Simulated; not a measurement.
# Electron bands of SnBr₂

SnBr₂ in the trigonal space group P3̄m1; a = 4.285 Å and c = 6.534 Å. The bands below were computed with PBEsol (a plane-wave cutoff of 420 eV and 9 × 9 × 4 k-points). Dots are the computed points. Zero is the top of the valence band.

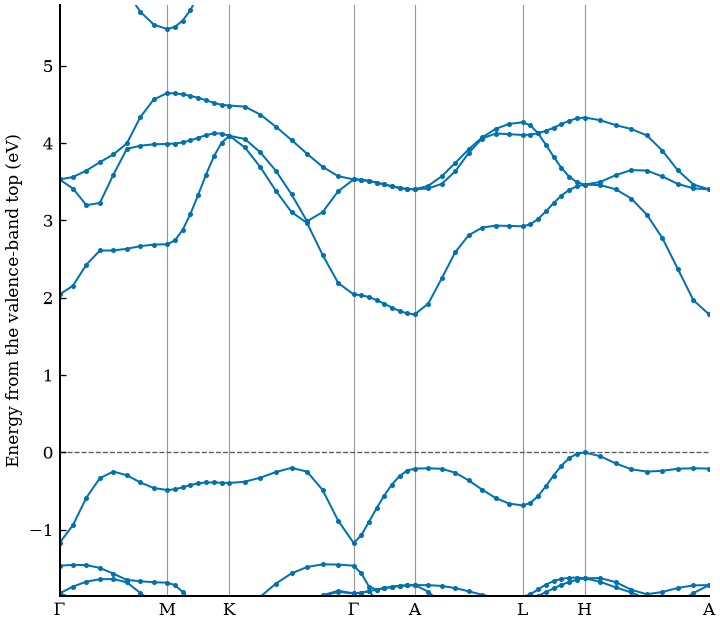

Along this path the valence-band top lies at H and the conduction-band bottom at A. The gap between them is 1.79 eV and indirect; the smallest vertical gap is 2.00 eV, at A. The uppermost valence band stands alone and spans 1.2 eV. PBEsol as a rule gives too small a gap, so the measured one is probably larger. No spin–orbit coupling is included, which for Sn changes the bands noticeably. Whether SnBr₂ takes this structure at room conditions isn't tested here.

| point | highest filled (eV) | lowest empty (eV) | difference (eV) |
| --- | --- | --- | --- |
| Γ | −1.17 | 2.04 | 3.21 |
| M | −0.49 | 2.69 | 3.18 |
| K | −0.40 | 4.09 | 4.49 |
| A | −0.21 | 1.79 | 2.00 |
| L | −0.69 | 2.92 | 3.61 |
| H | 0.00 | 3.46 | 3.46 |

Run times and hardware (PBEsol, SnBr2, 3 atoms, k-mesh 9×9×4, cutoff 420 eV), all on 2 threads of Arm Neoverse V2, shared host:

| run | dense mesh | wall time |
| --- | --- | --- |
| cell relaxation | – | 7.9 s |
| SCF, dense-mesh levels and bands, from a saved state | 18×18×10 | 16 s |
